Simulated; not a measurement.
# In_Si in SiO₂ by HSE06 and PBE0

In on a Si site (In_Si) in SiO₂ (P3₂21), in a supercell of 72 atoms, run with HSE06 and with PBE0, both on HSE06 geometries. Chemical potentials are those of the pure elements in each functional. For Si that is the Si-rich limit. Other conditions shift all charge states alike, by an amount that depends on the compounds of In too. Each panel has its own valence edge at zero. The table lists the levels that lie inside the gap in both.

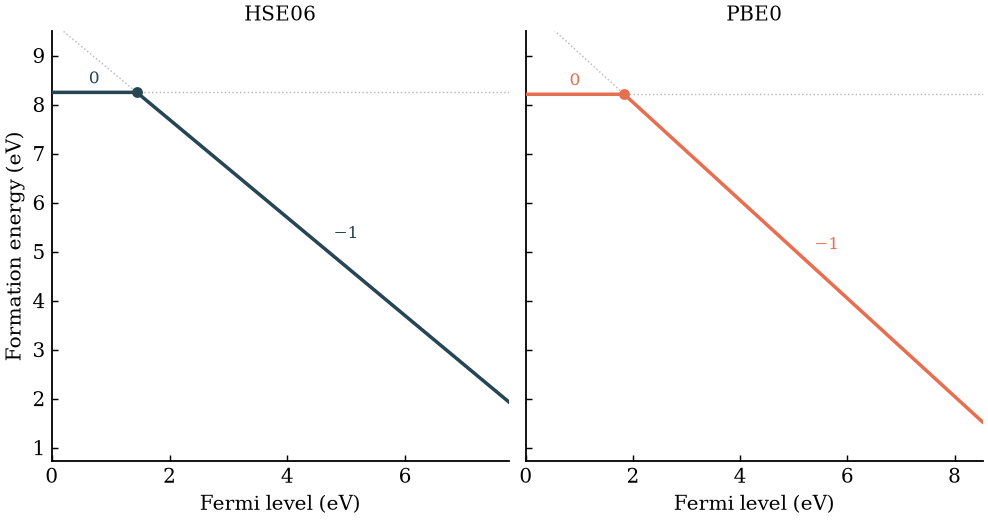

| level above the valence edge (eV) | HSE06 | PBE0 |
| --- | --- | --- |
| ε(0/−1) | 1.44 | 1.83 |
| gap | 7.75 | 8.52 |

The gap opens from 7.75 eV in HSE06 to 8.52 eV in PBE0. Through the gap the lowest state goes 0 → −1 in both. ε(0/−1) moves up by 0.39 eV, counted from each one's valence edge. Under these conditions the neutral defect costs 8.25 eV in HSE06 and 8.21 eV in PBE0. Charge states from 0 to −1 were run. Dotted lines continue the other charge states.

Values given without a source come from calculations.

Wall times in the study that this comes from, which may hold more runs than are used here, all on 8 threads of Arm Neoverse V2, shared host:

| run | level | formula | atoms | charge | k-mesh | cutoff | wall time |
| --- | --- | --- | --- | --- | --- | --- | --- |
| relaxation of atoms, from a saved state | HSE06 | InSi23O48 | 72 | -1 | 1×1×1 | 420 eV | 4.6 min |
| relaxation of atoms, from a saved state | HSE06, spin-polarised | InSi23O48 | 72 | 0 | 1×1×1 | 420 eV | 53 min |
| relaxation of atoms | HSE06 | SiO2 | 18 | 0 | 2×2×1 | 420 eV | 18 s |
| SCF, from a saved state | HSE06 | InSi23O48 | 72 | -1 | 1×1×1 | 420 eV | 41 s |
| SCF and fields at the nuclei, from a saved state | HSE06, spin-polarised | InSi23O48 | 72 | 0 | 1×1×1 | 420 eV | 86 s |
| SCF and bands | HSE06 | SiO2 | 18 | 0 | 2×2×1 | 420 eV | 9 min |
| place-levels (post-processing) | HSE06 | InSi23O48 | 72 | 0 | – | – | 0.14 s |
| SCF, from a saved state | PBE0 | InSi23O48 | 72 | -1 | 1×1×1 | 420 eV | 50 s |
| SCF, from a saved state | PBE0, spin-polarised | InSi23O48 | 72 | 0 | 1×1×1 | 420 eV | 2 min |
| SCF and bands | PBE0 | SiO2 | 18 | 0 | 2×2×1 | 420 eV | 8 min |
| place-levels (post-processing) | PBE0 | InSi23O48 | 72 | 0 | – | – | 0.13 s |

Each time is that of one step. Some steps read the files of earlier runs, which need not all be listed here.
